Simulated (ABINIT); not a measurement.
# Quasiparticle gap of AlAs (F-43m) in ABINIT, part 2 of 3

Aim: the G0W0 gap of AlAs (F-43m) on PBE, step by step.

ABINIT 10.8.3; PBE and many-body steps on it, plane waves. Known limits of the many-body steps: not at the basis limit; no spin-orbit coupling; coarse k mesh.

So far. Step 2 (Ground state): The gap is indirect, with the least direct gap 0.61 eV higher.

## Step 3: Bands along the symmetry lines

Level of this step: DFT, PBE, plane waves, norm-conserving pseudopotentials (ABINIT).

Levels along a band path, at the cheap level, show where the edges lie and whether the meshes to come will hold them.

File run.abi:

```
acell 3*1.0 Angstrom
rprim 
  0.000000000000 2.830400000000 2.830400000000
  2.830400000000 0.000000000000 2.830400000000
  2.830400000000 2.830400000000 -0.000000000000
ntypat 2
znucl 13 33
natom 2
typat 1 2
xred 
  0.000000000000 0.000000000000 0.000000000000
  0.250000000000 0.250000000000 0.250000000000
pp_dirpath "pseudos"
pseudos "Al.upf, As.upf"
ecut 44
iscf -2
irdden 1
kptopt 0
nkpt 50
kpt 
  0.00000000 0.00000000 0.00000000
  -0.06250000 -0.06250000 0.00000000
  -0.12500000 -0.12500000 0.00000000
  -0.18750000 -0.18750000 0.00000000
  -0.25000000 -0.25000000 0.00000000
  -0.31250000 -0.31250000 0.00000000
  -0.37500000 -0.37500000 0.00000000
  -0.43750000 -0.43750000 0.00000000
  -0.50000000 -0.50000000 0.00000000
  -0.48437500 -0.48437500 0.03125000
  -0.46875000 -0.46875000 0.06250000
  -0.45312500 -0.45312500 0.09375000
  -0.43750000 -0.43750000 0.12500000
  -0.42187500 -0.42187500 0.15625000
  -0.40625000 -0.40625000 0.18750000
  -0.39062500 -0.39062500 0.21875000
  -0.37500000 -0.37500000 0.25000000
  -0.37500000 0.00000000 0.37500000
  -0.32812500 0.00000000 0.32812500
  -0.28125000 0.00000000 0.28125000
  -0.23437500 0.00000000 0.23437500
  -0.18750000 0.00000000 0.18750000
  -0.14062500 0.00000000 0.14062500
  -0.09375000 0.00000000 0.09375000
  -0.04687500 0.00000000 0.04687500
  0.00000000 0.00000000 0.00000000
  0.00000000 0.00000000 0.06250000
  0.00000000 0.00000000 0.12500000
  0.00000000 0.00000000 0.18750000
  0.00000000 0.00000000 0.25000000
  0.00000000 0.00000000 0.31250000
  0.00000000 0.00000000 0.37500000
  0.00000000 0.00000000 0.43750000
  -0.00000000 -0.00000000 0.50000000
  -0.06250000 -0.03125000 0.46875000
  -0.12500000 -0.06250000 0.43750000
  -0.18750000 -0.09375000 0.40625000
  -0.25000000 -0.12500000 0.37500000
  -0.31250000 -0.15625000 0.34375000
  -0.37500000 -0.18750000 0.31250000
  -0.43750000 -0.21875000 0.28125000
  -0.50000000 -0.25000000 0.25000000
  -0.50000000 -0.28125000 0.21875000
  -0.50000000 -0.31250000 0.18750000
  -0.50000000 -0.34375000 0.15625000
  -0.50000000 -0.37500000 0.12500000
  -0.50000000 -0.40625000 0.09375000
  -0.50000000 -0.43750000 0.06250000
  -0.50000000 -0.46875000 0.03125000
  -0.50000000 -0.50000000 0.00000000
istwfk *1
nband 20
nbdbuf 2
tolwfr 1e-08
nstep 40
prtwf 0
prtvol 0
indata_prefix "in"
outdata_prefix "out"
tmpdata_prefix "tmp"
```

Command:

```
OMP_NUM_THREADS=1 mpirun -n 8 abinit run.abi > log
```

Numbers of over 12 decimals in the logs are rounded to 6 here.

The program printed:

```text
.Version 10.8.3 of ABINIT. v10.8.2 released Aug 2026.

 Symmetries : space group F-4 3 m (#216); Bravais cF (face-center cubic)
[... echo of the input left out ...]
== DATASET  1 ==================================================================
-   mpi_nproc: 8, omp_nthreads: 1 (-1 if OMP is not activated)

--- !DatasetInfo
iteration_state: {dtset: 1, }
dimensions: {natom: 2, nkpt: 50, mband: 20, nsppol: 1, nspinor: 1, nspden: 1, mpw: 4314, }
cutoff_energies: {ecut:  44.0, pawecutdg:  -1.0, }
electrons: {nelect:   2.60000000E+01, charge:   0.00000000E+00, occopt:   1.00000000E+00, tsmear:   1.00000000E-02, }

 Real(R)+Recip(G) space primitive vectors, cartesian coordinates (Bohr,Bohr^-1):
 R(1)=  0.0000000  5.3486808  5.3486808  G(1)= -0.0934810  0.0934810  0.0934810
 R(2)=  5.3486808  0.0000000  5.3486808  G(2)=  0.0934810 -0.0934810  0.0934810
 R(3)=  5.3486808  5.3486808  0.0000000  G(3)=  0.0934810  0.0934810 -0.0934810
 Unit cell volume ucvol=  3.0603426E+02 bohr^3
 Angles (23,13,12)=  6.00000000E+01  6.00000000E+01  6.00000000E+01 degrees

 getcut: wavevector=  0.0000  0.0000  0.0000  ngfft=  48  48  48
         ecut(hartree)=     44.000   => boxcut(ratio)=   2.12514

--- Pseudopotential description ------------------------------------------------
- Al Generated using ONCVPSP code by D. R. Hamann
- 13.00000   3.00000  171031                  znucl, zion, pspdat
12 -101130 2 -1 1876                          pspcod,pspxc,lmax,lloc,mmax
     nproj     2     2     2
  pspatm : epsatm=    4.08140545
         --- l  ekb(1:nproj) -->
             0    5.126667    0.728291
             1    7.287548    0.832437
             2   -2.770497   -0.637722
 pspatm: atomic psp has been read  and splines computed

- As Generated using ONCVPSP code by D. R. Hamann
- 33.00000  23.00000  171031                  znucl, zion, pspdat
12 -101130 2 -1 1358                          pspcod,pspxc,lmax,lloc,mmax
     nproj     2     2     2
  pspatm : epsatm=   24.77333152
         --- l  ekb(1:nproj) -->
[...]
pspatm: atomic psp has been read  and splines computed

--------------------------------------------------------------------------------

================================================================================
 prteigrs : about to open file out_EIG
 Non-SCF case, kpt    1 (  0.00000  0.00000  0.00000), residuals and eigenvalues=
  5.27E-09  2.07E-09  7.38E-09  4.12E-09  1.56E-09  4.42E-09  2.39E-09  5.29E-09
  6.76E-09  7.86E-09  5.07E-09  6.61E-09  7.46E-09  5.62E-09  5.49E-09  1.85E-09
  8.67E-09  4.59E-09  5.27E-08  1.71E-07
 -6.6023E+00 -4.5201E+00 -4.5201E+00 -4.5201E+00 -1.1016E+00 -1.1016E+00
 -1.1016E+00 -1.1012E+00 -1.1012E+00 -2.7342E-01  1.6294E-01  1.6294E-01
  1.6294E-01  2.3806E-01  3.2071E-01  3.2071E-01  3.2071E-01  4.8937E-01
  4.9545E-01  4.9545E-01
 Non-SCF case, kpt    2 ( -0.06250 -0.06250  0.00000), residuals and eigenvalues=
[...]
4.9799E-01  5.0063E-01
 Non-SCF case, kpt    3 ( -0.12500 -0.12500  0.00000), residuals and eigenvalues=
[...]
4.44E-09  3.34E-09  8.18E-07  5.15E-06
[...]
5.0560E-01  5.2967E-01
[...]
Non-SCF case, kpt   49 ( -0.50000 -0.46875  0.03125), residuals and eigenvalues=
[...]
6.2461E-01  6.2488E-01
 Non-SCF case, kpt   50 ( -0.50000 -0.50000  0.00000), residuals and eigenvalues=
[...]
-1.1015E+00 -1.1012E+00 -1.1011E+00 -2.0124E-01 -3.6473E-02  8.3068E-02
  8.3068E-02  2.1570E-01  2.4749E-01  5.4237E-01  5.4237E-01  5.9532E-01
  6.2845E-01  6.2849E-01

--- !ResultsGS
iteration_state: {dtset: 1, }
comment   : Summary of ground state results
lattice_vectors:
- [  0.0000000,   5.3486808,   5.3486808, ]
- [  5.3486808,   0.0000000,   5.3486808, ]
- [  5.3486808,   5.3486808,  -0.0000000, ]
lattice_lengths: [   7.56418,    7.56418,    7.56418, ]
lattice_angles: [ 60.000,  60.000,  60.000, ] # degrees, (23, 13, 12)
lattice_volume:   3.0603426E+02
convergence: {deltae:  0.000E+00, res2:  0.000E+00, residm:  9.996E-09, diffor:  0.000E+00, }
etotal    :  -3.07602800E+02
entropy   :   0.00000000E+00
fermie    :   1.62937956E-01
cartesian_stress_tensor: null
pressure_GPa: null
xred      :
- [  0.0000E+00,   0.0000E+00,   0.0000E+00, Al]
- [  2.5000E-01,   2.5000E-01,   2.5000E-01, As]
cartesian_forces: null
force_length_stats: {min: null, max: null, mean: null, }

 Integrated electronic density in atomic spheres:
 ------------------------------------------------
 Atom  Sphere_radius  Integrated_density
[...]
================================================================================

 ----iterations are completed or convergence reached----

 Mean square residual over all n,k,spin=   49.327E-10; max=  99.956E-10
 reduced coordinates (array xred) for    2 atoms
       0.000000000000      0.000000000000      0.000000000000
       0.250000000000      0.250000000000      0.250000000000

 cartesian coordinates (angstrom) at end:
[...]
length scales=  1.889726125908  1.889726125908  1.889726125908 bohr
              =  1.000000000000  1.000000000000  1.000000000000 angstroms
 prteigrs : about to open file out_EIG
 Eigenvalues (hartree) for nkpt=  50  k points:
 kpt#   1, nband= 20, wtk=  1.00000, kpt=  0.0000  0.0000  0.0000 (reduced coord)
[...]
kpt#   2, nband= 20, wtk=  1.00000, kpt= -0.0625 -0.0625  0.0000 (reduced coord)
[...]
kpt#   3, nband= 20, wtk=  1.00000, kpt= -0.1250 -0.1250  0.0000 (reduced coord)
[...]
kpt#  49, nband= 20, wtk=  1.00000, kpt= -0.5000 -0.4687  0.0313 (reduced coord)
[...]
0.54137    0.58280    0.62461    0.62488
 kpt#  50, nband= 20, wtk=  1.00000, kpt= -0.5000 -0.5000  0.0000 (reduced coord)
  -6.60227   -4.52014   -4.52014   -4.52014   -1.10162   -1.10152   -1.10152   -1.10122
  -1.10114   -0.20124   -0.03647    0.08307    0.08307    0.21570    0.24749    0.54237
   0.54237    0.59532    0.62845    0.62849

== END DATASET(S) ==============================================================
================================================================================

 -outvars: echo values of variables after computation  --------
            nband          20
             nkpt          50
          spgroup         216
 [... the other variables as echoed above ...]

 Calculation completed.
```

Wall time 12 s (8 MPI ranks of Arm Neoverse V2, shared host); peak memory 0.58 GiB; 93 s of CPU time.

Numbers from this step:

```yaml
gap: 1.436 eV
k_of_the_valence_top: 0, 0, 0
k_of_the_conduction_bottom: -0.5, -0.5, 0
least_direct_gap: 2.044 eV
```

The gap is 1.436 eV, as in the run before at this level.

The electronic bands at the labelled points (eV, zero at the top of the highest filled band):

```
    point  band 10  band 11  band 12  band 13  band 14  band 15  band 16  band 17
        Γ   -11.87     0.00     0.00     0.00     2.04     4.29     4.29     4.29
        X    -9.91    -5.43    -2.17    -2.17     1.44     2.30    10.32    10.32
        U    -9.94    -5.17    -3.41    -1.80     2.24     4.98     8.18     8.33
jump to K    -9.94    -5.17    -3.41    -1.80     2.24     4.98     8.18     8.33
        Γ   -11.87     0.00     0.00     0.00     2.04     4.29     4.29     4.29
        L   -10.46    -5.57    -0.83    -0.83     2.14     4.69     4.69     7.76
        W    -9.88    -5.08    -3.18    -2.82     4.33     5.65     5.71     6.07
        X    -9.91    -5.43    -2.17    -2.17     1.44     2.30    10.32    10.32
```

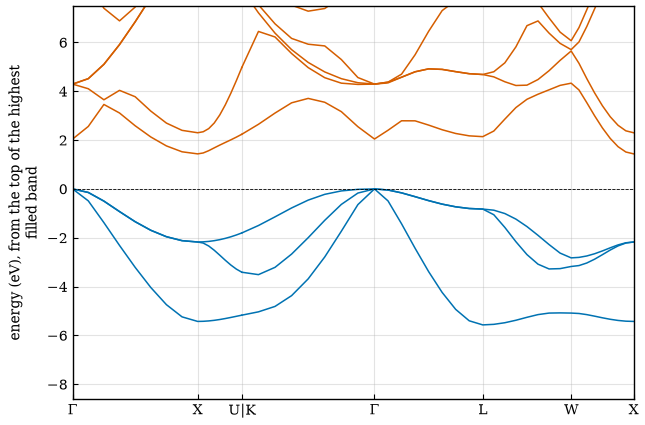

Electronic bands along the path; lines of filled and empty bands in two colours.

## Step 4: Empty states on the mesh, 4×4×4 mesh, 94 bands

The sums over transitions need many empty states on a uniform mesh; this step solves for them.

File run.abi:

```
acell 3*1.0 Angstrom
rprim 
  0.000000000000 2.830400000000 2.830400000000
  2.830400000000 0.000000000000 2.830400000000
  2.830400000000 2.830400000000 -0.000000000000
ntypat 2
znucl 13 33
natom 2
typat 1 2
xred 
  0.000000000000 0.000000000000 0.000000000000
  0.250000000000 0.250000000000 0.250000000000
pp_dirpath "pseudos"
pseudos "Al.upf, As.upf"
ecut 44
ngkpt 4 4 4
nshiftk 1
shiftk 0 0 0
kptopt 1
chksymbreak 0
iscf -2
irdden 1
istwfk *1
nband 94
nbdbuf 8
tolwfr 1e-09
nstep 60
prtvol 0
indata_prefix "in"
outdata_prefix "out"
tmpdata_prefix "tmp"
```

The program printed:

```text
.Version 10.8.3 of ABINIT. v10.8.2 released Aug 2026.

 Symmetries : space group F-4 3 m (#216); Bravais cF (face-center cubic)
[... echo of the input left out ...]
== DATASET  1 ==================================================================
-   mpi_nproc: 8, omp_nthreads: 1 (-1 if OMP is not activated)

--- !DatasetInfo
iteration_state: {dtset: 1, }
dimensions: {natom: 2, nkpt: 8, mband: 94, nsppol: 1, nspinor: 1, nspden: 1, mpw: 4314, }
cutoff_energies: {ecut:  44.0, pawecutdg:  -1.0, }
electrons: {nelect:   2.60000000E+01, charge:   0.00000000E+00, occopt:   1.00000000E+00, tsmear:   1.00000000E-02, }

 Real(R)+Recip(G) space primitive vectors, cartesian coordinates (Bohr,Bohr^-1):
 R(1)=  0.0000000  5.3486808  5.3486808  G(1)= -0.0934810  0.0934810  0.0934810
 R(2)=  5.3486808  0.0000000  5.3486808  G(2)=  0.0934810 -0.0934810  0.0934810
 R(3)=  5.3486808  5.3486808  0.0000000  G(3)=  0.0934810  0.0934810 -0.0934810
 Unit cell volume ucvol=  3.0603426E+02 bohr^3
 Angles (23,13,12)=  6.00000000E+01  6.00000000E+01  6.00000000E+01 degrees

 getcut: wavevector=  0.0000  0.0000  0.0000  ngfft=  48  48  48
         ecut(hartree)=     44.000   => boxcut(ratio)=   2.12514

--- Pseudopotential description ------------------------------------------------
- Al Generated using ONCVPSP code by D. R. Hamann
- 13.00000   3.00000  171031                  znucl, zion, pspdat
12 -101130 2 -1 1876                          pspcod,pspxc,lmax,lloc,mmax
     nproj     2     2     2
  pspatm : epsatm=    4.08140545
         --- l  ekb(1:nproj) -->
             0    5.126667    0.728291
             1    7.287548    0.832437
             2   -2.770497   -0.637722
 pspatm: atomic psp has been read  and splines computed

- As Generated using ONCVPSP code by D. R. Hamann
- 33.00000  23.00000  171031                  znucl, zion, pspdat
12 -101130 2 -1 1358                          pspcod,pspxc,lmax,lloc,mmax
     nproj     2     2     2
  pspatm : epsatm=   24.77333152
         --- l  ekb(1:nproj) -->
[...]
pspatm: atomic psp has been read  and splines computed

--------------------------------------------------------------------------------

================================================================================
 prteigrs : about to open file out_EIG
 Non-SCF case, kpt    1 (  0.00000  0.00000  0.00000), residuals and eigenvalues=
  4.04E-10  1.67E-10  2.40E-10  2.67E-10  3.45E-10  5.76E-10  9.66E-11  1.07E-10
  8.29E-11  1.30E-10  7.98E-10  2.35E-10  4.88E-10  2.09E-10  2.75E-10  1.69E-10
  5.44E-10  9.59E-10  2.25E-10  2.60E-10  2.90E-10  3.12E-11  1.63E-10  5.68E-10
[...]
1.90E-09  3.03E-09  2.84E-07  2.93E-06  1.32E-05  1.26E-05
 -6.6023E+00 -4.5201E+00 -4.5201E+00 -4.5201E+00 -1.1016E+00 -1.1016E+00
 -1.1016E+00 -1.1012E+00 -1.1012E+00 -2.7342E-01  1.6294E-01  1.6294E-01
[...]
2.9353E+00  3.0097E+00  3.0097E+00  3.0097E+00  3.0122E+00  3.0122E+00
  3.0684E+00  3.0684E+00  3.0684E+00  3.0746E+00
 prteigrs : prtvol=0 or 1, do not print more k-points.

--- !ResultsGS
iteration_state: {dtset: 1, }
comment   : Summary of ground state results
lattice_vectors:
- [  0.0000000,   5.3486808,   5.3486808, ]
- [  5.3486808,   0.0000000,   5.3486808, ]
- [  5.3486808,   5.3486808,  -0.0000000, ]
lattice_lengths: [   7.56418,    7.56418,    7.56418, ]
lattice_angles: [ 60.000,  60.000,  60.000, ] # degrees, (23, 13, 12)
lattice_volume:   3.0603426E+02
convergence: {deltae:  0.000E+00, res2:  0.000E+00, residm:  9.970E-10, diffor:  0.000E+00, }
etotal    :  -3.07602800E+02
entropy   :   0.00000000E+00
fermie    :   1.62937956E-01
cartesian_stress_tensor: null
pressure_GPa: null
xred      :
- [  0.0000E+00,   0.0000E+00,   0.0000E+00, Al]
- [  2.5000E-01,   2.5000E-01,   2.5000E-01, As]
cartesian_forces: null
force_length_stats: {min: null, max: null, mean: null, }

 Integrated electronic density in atomic spheres:
 ------------------------------------------------
 Atom  Sphere_radius  Integrated_density
[...]
================================================================================

 ----iterations are completed or convergence reached----

 Mean square residual over all n,k,spin=   43.220E-11; max=  99.698E-11
 reduced coordinates (array xred) for    2 atoms
       0.000000000000      0.000000000000      0.000000000000
       0.250000000000      0.250000000000      0.250000000000

 cartesian coordinates (angstrom) at end:
    1      0.000000     0.000000     0.000000
    2      1.415200     1.415200     1.415200
 length scales=  1.889726125908  1.889726125908  1.889726125908 bohr
              =  1.000000000000  1.000000000000  1.000000000000 angstroms
 prteigrs : about to open file out_EIG
 Eigenvalues (hartree) for nkpt=   8  k points:
 kpt#   1, nband= 94, wtk=  0.01563, kpt=  0.0000  0.0000  0.0000 (reduced coord)
[...]
2.53913    2.64093    2.64093    2.64093    2.64403    2.74987    2.74987    2.74987
   2.77954    2.77954    2.93533    2.93533    2.93533    3.00970    3.00970    3.00970
   3.01224    3.01224    3.06842    3.06842    3.06844    3.07461
 prteigrs : prtvol=0 or 1, do not print more k-points.

== END DATASET(S) ==============================================================
================================================================================

 -outvars: echo values of variables after computation  --------
            nband          94
             nkpt           8
          spgroup         216
 [... the other variables as echoed above ...]

 Calculation completed.
```

Elapsed: 13 s, on 8 MPI ranks; peak memory 0.6 GiB.

This step gave:

* gap: 1.436 eV
* k of the valence top: 0, 0, 0
* k of the conduction bottom: 0.5, 0.5, 0
* least direct gap: 2.044 eV
* k points computed: 8
* lowest point of the top converged band, above the valence top: 70.0661 eV

On this mesh the gap is 1.436 eV.

## Step 5: Screening, 4×4×4 mesh, 86 bands, screening to 136.1 eV

The RPA dielectric matrix is built and inverted for each q.

This step: RPA screening on PBE, plane waves, norm-conserving pseudopotentials.

run.abi: that of step 4 with these lines changed.

```diff
@@ -20,10 +20,11 @@
 chksymbreak 0
-iscf -2
-irdden 1
 istwfk *1
-nband 94
-nbdbuf 8
-tolwfr 1e-09
-nstep 60
-prtvol 0
+occopt 1
+irdwfk 1
+optdriver 3
+nband 86
+ecuteps 5
+inclvkb 2
+awtr 1
+symchi 1
 indata_prefix "in"
```

The program printed:

```text
.Version 10.8.3 of ABINIT. v10.8.2 released Aug 2026.

 Symmetries : space group F-4 3 m (#216); Bravais cF (face-center cubic)
[... echo of the input left out ...]
== DATASET  1 ==================================================================
-   mpi_nproc: 8, omp_nthreads: 1 (-1 if OMP is not activated)

--- !DatasetInfo
iteration_state: {dtset: 1, }
dimensions: {natom: 2, nkpt: 8, mband: 86, nsppol: 1, nspinor: 1, nspden: 1, mpw: 4314, }
cutoff_energies: {ecut:  44.0, pawecutdg:  -1.0, }
electrons: {nelect:   2.60000000E+01, charge:   0.00000000E+00, occopt:   1.00000000E+00, tsmear:   1.00000000E-02, }

 SCREENING: Calculation of the susceptibility and dielectric matrices

 Based on a program developped by R.W. Godby, V. Olevano, G. Onida, and L. Reining.
 Incorporated in ABINIT by V. Olevano, G.-M. Rignanese, and M. Torrent.
.Using double precision arithmetic ; gwpc =  8

[... cell and pseudopotentials left out ...]
--------------------------------------------------------------------------------

 ==== K-mesh for the wavefunctions ====
 Number of points in the irreducible wedge :     8
[... list of points left out ...]
 Together with 24 symmetry operations and time-reversal symmetry
 yields    64 points in the full Brillouin Zone.

 ==== Q-mesh for the screening function ====
 Number of points in the irreducible wedge :     8
[... list of points left out ...]
 Together with 24 symmetry operations and time-reversal symmetry
 yields    64 points in the full Brillouin Zone.

 setmesh: FFT mesh size selected  =    30x   30x   30
          total number of points  =        27000

 vcoul_init : cutoff-mode = AUXILIARY_FUNCTION
 q-points for optical limit:   1
     1)      0.000010    0.000020    0.000030

- screening: taking advantage of time-reversal symmetry
- Maximum band index for partially occupied states nbvw = 13
- Remaining bands to be divided among processors   nbcw = 73
- Number of bands treated by each node ~9

 Number of electrons calculated from density =   26.0000; Expected =   26.0000
 average of density, n =  0.084958
 r_s =    1.4111
 omega_plasma =   28.1162 [eV]

 calculating chi0 at frequencies [eV] :
  1    0.000000E+00    0.000000E+00
  2    0.000000E+00    2.811624E+01

--------------------------------------------------------------------------------
  q-point number  1        q = ( 0.000000, 0.000000, 0.000000) [r.l.u.]
--------------------------------------------------------------------------------
[... chi0 elements left out ...]
 For q-point:  0.000010 0.000020 0.000030
  dielectric constant =  14.2065
  dielectric constant without local fields =  15.9518

  Average fulfillment of the sum rule on Im[epsilon] for q-point    1 :     37.56  [%]
[... wings left out ...]
  q-point number  2        q = ( 0.250000, 0.000000, 0.000000) [r.l.u.]
--------------------------------------------------------------------------------
[... chi0 elements left out ...]
  Average fulfillment of the sum rule on Im[epsilon] for q-point    2 :     42.43  [%]

 [... 6 further q-points ...]
```

Wall time 13 s (8 MPI ranks); peak memory 1.4 GiB; 1.7 min of CPU time.

Numbers from this step:

| Quantity | Value |
| --- | --- |
| ε∞ with local fields, on this mesh, along the program's q direction | 14.21 |
| the same without local fields | 15.95 |
| plasma frequency | 28.12 eV |
| plane waves in the screening matrix | 169 |

Local fields lower ε∞ by 11 %. On a Γ-centred mesh this coarse the value itself is usually too large, while a short band sum pulls it down.

(Continued in part 3 of 3.)

[Paths, hosts, dates, memory and timing lines, banners, echoed tables and standing remarks are left out of the program output.]

[Logs are printed without paths, hosts, clocks, repeated set-up lines and the standing remarks that a program may print on its own settings, such as how far it seeks lower states.]

[Runs of the session that timed out or met a known fault of the program may be left out.]

[Hosts, paths, dates, database ids (printed as entryN), source tags and the programs' standing remarks are cut or masked in the printed files.]

[G0W0 gaps are taken among the corrected bands and points alone; a level outside them can change the order at an edge.]

[Where the unnamed code stands beside ABINIT at settings called matched, ABINIT's density can come from a denser mesh and the files from another edition; pairs whose starting gaps differed by over 0.03 eV were left out, so agreement reads better than it is.]
